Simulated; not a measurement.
Single-point calculation, with input and output: Si₆O₁₁ (charge +2)

System: Si₆O₁₁ (defect cell, 17 atoms in the cell, total charge +2).
Method: DFT PBE+D3(BJ), scalar-relativistic, plane waves, PAW, PAW set soft_1, no spin polarisation.

The structure derives from an entry of the Crystallography Open Database. Figures and captions count atoms from 1; the log counts them from 0 in places.

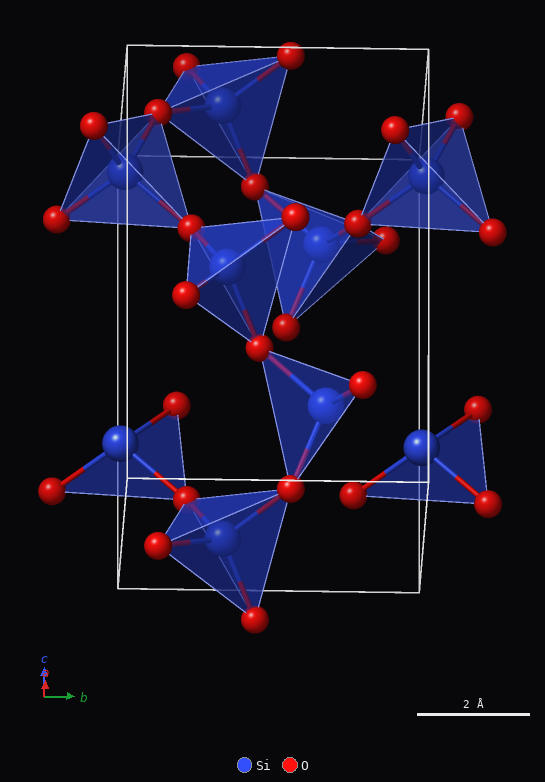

*The structure as given in the input (polyhedral view of the cell of the calculation, seen at an oblique angle; polyhedra are completed across the faces of the cell).*

**Input file**
```yaml
crystal:
  lattice:
    - [-2.4573906087, 4.2563253884, 0.0]
    - [0.0, 0.0, 5.4210324304]
    - [7.3721718262, 4.2563253883, 0.0]
  atoms:
    - { symbol: Si, position: [0.7669799462, 0.6666666667, 0.2330200538] }
    - { symbol: Si, position: [0.2669799462, 0.6666666667, 0.7330200538] }
    - { symbol: Si, position: [0.9660401075, 0.3333333333, 0.5] }
    - { symbol: Si, position: [0.4660401075, 0.3333333333, 0.0] }
    - { symbol: Si, position: [0.2669799462, 0.0, 0.2669799462] }
    - { symbol: Si, position: [0.7669799462, 0.0, 0.7669799462] }
    - { symbol: O, position: [0.2730030153, 0.2203350802, 0.1370425925] }
    - { symbol: O, position: [0.7730030153, 0.2203350802, 0.6370425925] }
    - { symbol: O, position: [0.0690623811, 0.8870017469, 0.7949771961] }
    - { symbol: O, position: [0.6579346037, 0.5536684135, 0.0679802114] }
    - { symbol: O, position: [0.1579346037, 0.5536684135, 0.5679802114] }
    - { symbol: O, position: [0.0690623811, 0.7796649198, 0.2050228039] }
    - { symbol: O, position: [0.5690623811, 0.7796649198, 0.7050228039] }
    - { symbol: O, position: [0.0926128995, 0.1924628699, 0.4009679933] }
    - { symbol: O, position: [0.6579346037, 0.1129982531, 0.9320197886] }
    - { symbol: O, position: [0.7730030153, 0.4463315865, 0.3629574075] }
    - { symbol: O, position: [0.2730030153, 0.4463315865, 0.8629574075] }
total_charge: 2
basis:
  ecutwfc: 420
kpoints:
  mp_grid: { grid: [4, 4, 2] }
hamiltonian:
  xc: pbe
  pseudopotentials: { kind: paw, paw: { folder: soft_1 } }
  dispersion: d3bj
scf:
  occupations: { method: gaussian, width: 0.05 }
output:
  forces: true
  stress: true
  eigenvalues: true
  write_density: true
  write_potential: true
  elf: true
  volumetric_format: npy
```

Hardware: 4 threads of Arm Neoverse V2, 24 GiB of memory available, shared host.

Command:
```bash
dft run input.yaml --threads 4 --pin off --max-ram 8192MiB --backend cpu --events-out ev --progress --plain --runs-dir out
```

**The program's output**
```
Engine: dft, aarch64-unknown-linux-gnu
Pseudopotentials: kind: paw
Pseudopotential: Si, paw, valence charge 4, recommended cutoff 420 eV (normal), [file]
Pseudopotential: O, paw, valence charge 6, recommended cutoff 420 eV (normal), [file]
Functional definition: PBE
  parameter kappa = 0.804
  parameter beta = 0.06672455060314922
  exchange = pbe_x(kappa = kappa, mu = beta*pi^2/3)
  correlation = pbe_c(beta = beta)
Crystal: 17 atoms, lattice volume = 226.804 Å³
Basis set: ecut = 420 eV, 4427 PW (Γ), exchange–correlation on 72×80×120 points (8 copies of the dense FFT grid, shifted against one another)
Bands: 61, of which v1, the nominal top of the filled ones, is band 44 counted from 1 (43 counted from 0)
Symmetry: 1 space group operations
Space group: P1 (ITA 1), of the structure as read, at distance tolerance 6.1e-5 Å
k-points: 20 of 32 (time reversal used)
Non-local potential: Si, projectors of the file, l = 0: 2, l = 1: 2, l = 2: 1
Non-local potential: O, projectors of the file, l = 0: 2, l = 1: 2, l = 2: 1
PAW form: soft (Blöchl's): semilocal exchange-correlation on the pseudo side does not see the compensation charge
PAW one-centre angular grid: Si, 110 points (default); XC on 64 Gauss nodes
PAW one-centre angular grid: O, 110 points (default); XC on 64 Gauss nodes
Initial density: superposition of atomic densities (chi_scale 0.1, normalization cell, long waves kept (reshape's long-wave potential 0.26 eV rms))
Initial wavefunctions: pseudopotential atomic-orbital guess
Functional: x = pbe(κ = 0.804, μ = 0.2195149727645171), c = pbe(β = 0.06672455060314922)
SCF iter   1: F=—  HF=-10099.043466 eV  |F-HF|=—  |Δ(HF+E_count)|=         —  Δρ=1.81e-1  dr2=7.60e1  ethr=3.10e-3  ⟨swp⟩=6.4  Hψ=6036  notcnv=0  defer=124
preconditioner: auto → Resta (q_TF=auto, 2.330 Å⁻¹)  ε∞=2.7  [insulator: Δε(μ)=3.730 eV  Ē_g=17.833 eV  σ=0.050 eV  W_gap=1.00  n_scr=48 (ndim 8)  ℏωp=23.1 eV  f_vac=0.008  D(μ)=0.00/eV (n_scr^D=0)  ε∞_Penn≈2.7]
SCF iter   2: F=—  HF=-10078.131982 eV  |F-HF|=—  |Δ(HF+E_count)|=    2.09e1  Δρ=6.92e-2  dr2=1.02e1  ethr=3.10e-3  ⟨swp⟩=4.8  Hψ=3232  notcnv=0  defer=255
SCF iter   3: F=—  HF=-10077.444108 eV  |F-HF|=—  |Δ(HF+E_count)|=   6.88e-1  Δρ=3.34e-2  dr2=3.61e0  ethr=3.10e-3  ⟨swp⟩=4.3  Hψ=2308  notcnv=0  defer=225
SCF iter   4: F=—  HF=-10077.196451 eV  |F-HF|=—  |Δ(HF+E_count)|=   2.48e-1  Δρ=1.89e-2  dr2=1.80e0  ethr=3.10e-3  ⟨swp⟩=3.4  Hψ=1303  notcnv=0  defer=235
SCF iter   5: F=—  HF=-10077.174458 eV  |F-HF|=—  |Δ(HF+E_count)|=   2.20e-2  Δρ=1.43e-2  dr2=1.17e0  ethr=2.05e-3  ⟨swp⟩=1.0  Hψ=1351  notcnv=0  defer=235
SCF iter   6: F=—  HF=-10077.140354 eV  |F-HF|=—  |Δ(HF+E_count)|=   3.41e-2  Δρ=7.31e-3  dr2=3.71e-1  ethr=1.34e-3  ⟨swp⟩=1.0  Hψ=982  notcnv=0  defer=237
SCF iter   7: F=—  HF=-10077.123404 eV  |F-HF|=—  |Δ(HF+E_count)|=   1.69e-2  Δρ=1.52e-3  dr2=1.55e-2  ethr=4.22e-4  ⟨swp⟩=2.5  Hψ=1057  notcnv=0  defer=238
SCF iter   8: F=—  HF=-10077.123030 eV  |F-HF|=—  |Δ(HF+E_count)|=   3.75e-4  Δρ=4.82e-4  dr2=1.47e-3  ethr=1.76e-5  ⟨swp⟩=1.0  Hψ=982  notcnv=0  defer=238
SCF iter   9: F=—  HF=-10077.123052 eV  |F-HF|=—  |Δ(HF+E_count)|=   2.26e-5  Δρ=2.48e-4  dr2=3.20e-4  ethr=1.67e-6  ⟨swp⟩=2.3  Hψ=1476  notcnv=0  defer=238
SCF iter  10: F=—  HF=-10077.123032 eV  |F-HF|=—  |Δ(HF+E_count)|=   1.99e-5  Δρ=5.92e-5  dr2=1.86e-5  ethr=3.64e-7  ⟨swp⟩=1.3  Hψ=1021  notcnv=0  defer=238
SCF iter  11: F=—  HF=-10077.122956 eV  |F-HF|=—  |Δ(HF+E_count)|=   7.67e-5  Δρ=9.98e-6  dr2=3.94e-7  ethr=2.11e-8  ⟨swp⟩=1.8  Hψ=1518  notcnv=0  defer=238
SCF iter  12: F=-10077.122956 eV  HF=-10077.122956 eV  |F-HF|=5.44e-8  |Δ(HF+E_count)|=   1.06e-7  Δρ=3.87e-6  dr2=6.90e-8  ethr=1.14e-10  ⟨swp⟩=24.4  Hψ=13068  notcnv=0
SCF 1 converged in 12 iterations: F = -10077.122956 eV  dr2 = 6.90e-8
  greatest PAW one-centre occupation: 0.888 electrons in one spin orbital (limit 2), on the O atom at site 13 (counted from 0), in its partial waves of l = 0
```

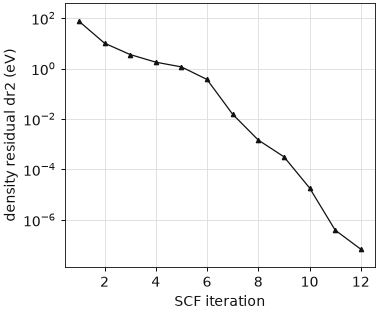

*Convergence of the self-consistent field: density residual dr2 against the SCF iteration.*

The residual falls at every step.

```
SCF converged after 12 iterations
Free energy (F): -10077.122956 eV
Harris-Foulkes:  -10077.122956 eV  (|F-HF|=5.44e-8)
Internal energy: -10077.104531 eV  (E = F + TS)
E sigma→0 (E₀):  -10077.113744 eV
Entropy (-TS):   -0.018424 eV (-1.084 meV/atom)
Fermi energy:    2.246591 eV
--- Per-component energies (eV) ---
  E_band       = -419.276323
  E_kinetic    = 2129.734648
  E_local      = -5733.117756  (includes V_loc(G=0)·N_el)
  E_nonlocal   = 707.398353
  E_hartree    = 2124.975922
  E_xc         = -1112.955369
  E_vxc        = -1274.133507  (∫ρ·V_xc dr)
  E_paw        = -4869.440574  (= ΣΔE_a)
  E_vpaw       = -499.111852  (= ΣTr[D̂ρ^β])
  E_aug_tail   = 0.009059  (compensation charges beyond the density's cutoff)
  E_ewald      = -3321.300035
  E_disp       = -2.408780  (pairwise vdW)
  E_smearing   = -0.018424  (= −TS)
  E_closure    = -0.000000  (closes the sum)
  E_deformation_potential = 22.871867  (in the stress; not in F)
  Σ components = -10077.122956   (vs F -10077.122956, Δ=0.00e0)
--- Forces (eV/Å), atoms counted from 1 ---
  atom   1  Si    -0.61468788     0.04054649    -2.51383212
  atom   2  Si     0.11485022    -0.14733914    -0.25291365
  atom   3  Si    20.86680951    -1.40602647    15.46246662
  atom   4  Si    -1.17903306    -0.70571108    -0.34959254
  atom   5  Si     1.58193644    -1.98334735     2.69661003
  atom   6  Si     0.05260704     0.08779779     0.17957515
  atom   7  O     -0.04017097     0.74814569    -0.84071384
  atom   8  O      0.06822258    -0.07378105    -0.16604335
  atom   9  O     -0.00904533     0.13661181     0.04965974
  atom  10  O      0.58226325     0.69380598     1.27443091
  atom  11  O      0.17463037     0.20809908     0.48805849
  atom  12  O      0.39967529     0.50818254     0.69784739
  atom  13  O     -0.21814702     0.00913272     0.05653059
  atom  14  O    -22.87460037     4.81444004   -19.85309520
  atom  15  O      0.45801942     0.16530767     0.20843525
  atom  16  O      0.35201960    -3.24412477     2.96746771
  atom  17  O      0.28471083     0.14825324    -0.10486350
  max |Σ_I F_I| component: 5.99e-5 eV/Å
--- Stress (GPa, compression-positive) ---
       18.200676      -1.543612       9.181915
       -1.543603       4.821175      -0.815684
        9.181917      -0.815676       9.910385
  P = ⅓ Tr σ = 10.9774 GPa (109.774 kbar)
--- Band table (eV; the first three rows and the last of 20) ---
  k-point 0: bands = ["-17.8264", "-16.9105", "-16.5730", "-16.1630", "-15.9659", "-15.3634", "-15.2889", "-15.0174", "-14.9855", "-14.7578", "-14.6958", "-6.5576", "-6.0303", "-5.6127", "-5.0468", "-3.9204", "-3.7966", "-3.1667", "-3.0082", "-2.8774", "-2.7505", "-2.2222", "-1.5387", "-1.3352", "-1.1407", "-0.7567", "-0.6863", "-0.4484", "-0.2768", "-0.1206", "0.0233", "0.0382", "0.3642", "0.5405", "0.8167", "0.8412", "1.0728", "1.2048", "1.3652", "1.4707", "1.5424", "1.7323", "1.9779", "2.0626", "2.2192", "6.2429", "8.7025", "9.0072", "9.6031", "10.8591", "11.3021", "11.4954", "11.7511", "12.0979", "12.4784", "12.8160", "13.0891", "13.1717", "13.3259", "13.3794", "13.8090"]
  k-point 1: bands = ["-17.8136", "-16.9831", "-16.5368", "-16.1009", "-15.9764", "-15.3555", "-15.2882", "-15.0795", "-14.9637", "-14.7575", "-14.6958", "-6.4628", "-5.9716", "-5.6357", "-5.3523", "-3.8072", "-3.5678", "-3.2367", "-3.0395", "-2.8240", "-2.6788", "-2.4734", "-1.5872", "-1.3710", "-1.1246", "-0.7384", "-0.5699", "-0.3927", "-0.3018", "-0.1492", "0.0835", "0.1641", "0.2782", "0.5540", "0.7422", "0.8330", "1.0700", "1.1555", "1.3137", "1.4690", "1.5277", "1.8014", "1.9921", "2.0581", "2.2324", "6.2366", "8.4284", "9.5524", "9.9821", "10.1558", "11.2083", "11.4679", "11.8050", "12.0834", "12.3102", "12.6423", "12.8407", "13.0858", "13.4335", "13.8029", "13.8954"]
  k-point 2: bands = ["-17.7771", "-16.9521", "-16.5503", "-16.2855", "-15.8199", "-15.4912", "-15.3686", "-14.9931", "-14.8542", "-14.7571", "-14.6963", "-6.8892", "-5.8714", "-5.3119", "-4.9247", "-4.2077", "-3.6779", "-3.2671", "-3.0617", "-2.8285", "-2.6169", "-2.3195", "-1.6391", "-1.4184", "-1.0771", "-0.7695", "-0.6133", "-0.4628", "-0.2540", "-0.0439", "0.0510", "0.1296", "0.3282", "0.5134", "0.7081", "0.8594", "1.0921", "1.1824", "1.2614", "1.4300", "1.5544", "1.7228", "2.0865", "2.1627", "2.2714", "6.0417", "8.7561", "9.2779", "9.9414", "10.8883", "11.4049", "11.6013", "11.6998", "11.9794", "12.2462", "12.7201", "12.9287", "12.9970", "13.1315", "13.4833", "13.5867"]
  k-point 19: bands = ["-17.6881", "-17.0582", "-16.4041", "-15.9296", "-15.8290", "-15.8006", "-15.4517", "-15.0292", "-14.9922", "-14.7871", "-14.6982", "-6.8354", "-5.8941", "-5.1830", "-4.6951", "-4.3109", "-3.6557", "-3.2593", "-3.1686", "-2.9745", "-2.6025", "-2.5155", "-1.9015", "-1.3393", "-0.9861", "-0.6717", "-0.6105", "-0.4894", "-0.2586", "0.0010", "0.1865", "0.2759", "0.3159", "0.6090", "0.7907", "0.8410", "0.9881", "1.1526", "1.4518", "1.5429", "1.6674", "1.7431", "1.9632", "2.0546", "2.4618", "5.8070", "8.6735", "9.0389", "11.0185", "11.3013", "11.3353", "11.7075", "12.0036", "12.2529", "12.3770", "12.5207", "12.7009", "12.8585", "13.0450", "13.4024", "13.5587"]
```

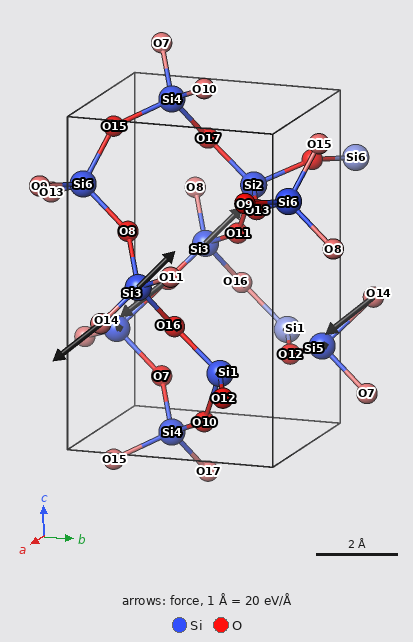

*Forces on the atoms as black arrows (ball-and-stick view of the cell of the calculation, seen slightly off an axis; neighbours outside the cell are drawn fainter; atoms are numbered from 1 in the order of the input); the smallest are left out.*

The largest act on O14 (30.67 eV/Å); Si3 (26.01 eV/Å). The geometry is not a stationary point of this energy.

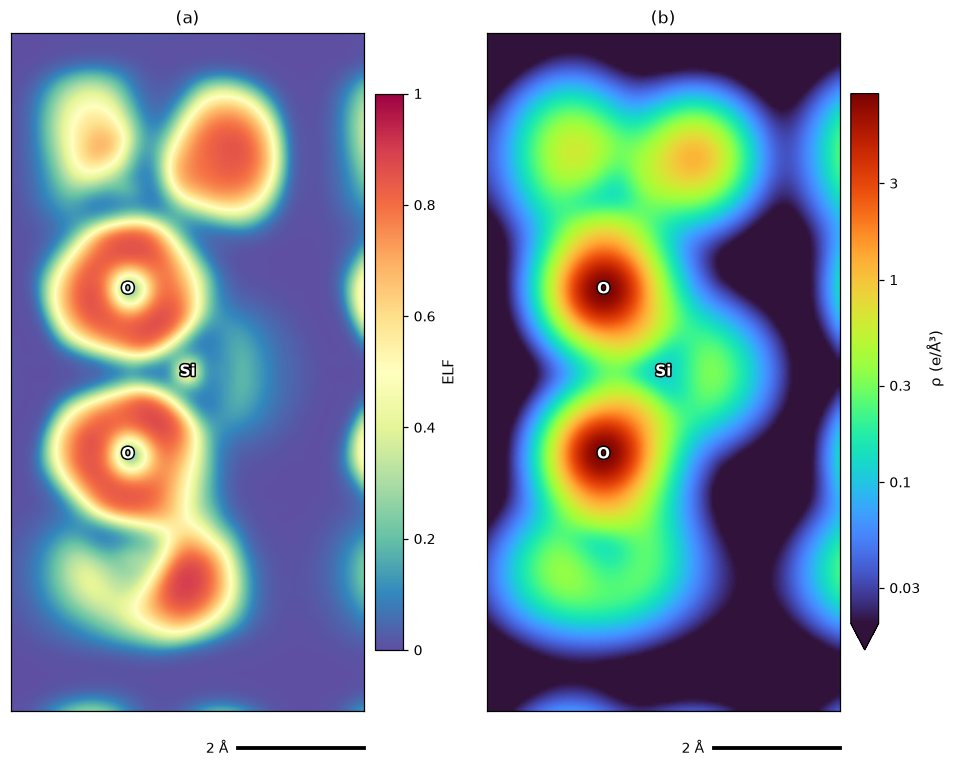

*(a) electron localisation function; (b) valence electron density on the (011) plane of the calculation cell.*

Away from the nuclei the density in this plane falls to 0.006 e/Å³ at its lowest. In a PAW calculation such maps are meaningful between the atoms, not at the nuclei.

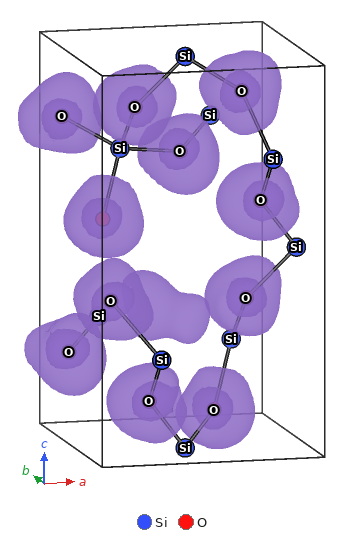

*Isosurface of the electron localisation function at 0.75 (purple), seen slightly off an axis. Core shells and regions of very low density are left out. Sticks mark near contacts. The outline is the calculation cell.*

Profiles from the grid: Si–O (1.30 Å): the ELF peaks at about 0.85 between the atoms (inside overlapping PAW spheres, so only a guide), which marks a polar covalent bond.

**Key numbers**

```tsv
quantity	value
outcome	converged
electrons treated	88
free energy	−10077.1230 eV
Fermi energy	2.247 eV
gap on the k-point mesh	none (metallic)
pressure	10.98 GPa
largest force (length of the vector)	30.669 eV/Å
wall time	8.7 s (CPU time 34 s)
peak memory	0.68 GiB
```
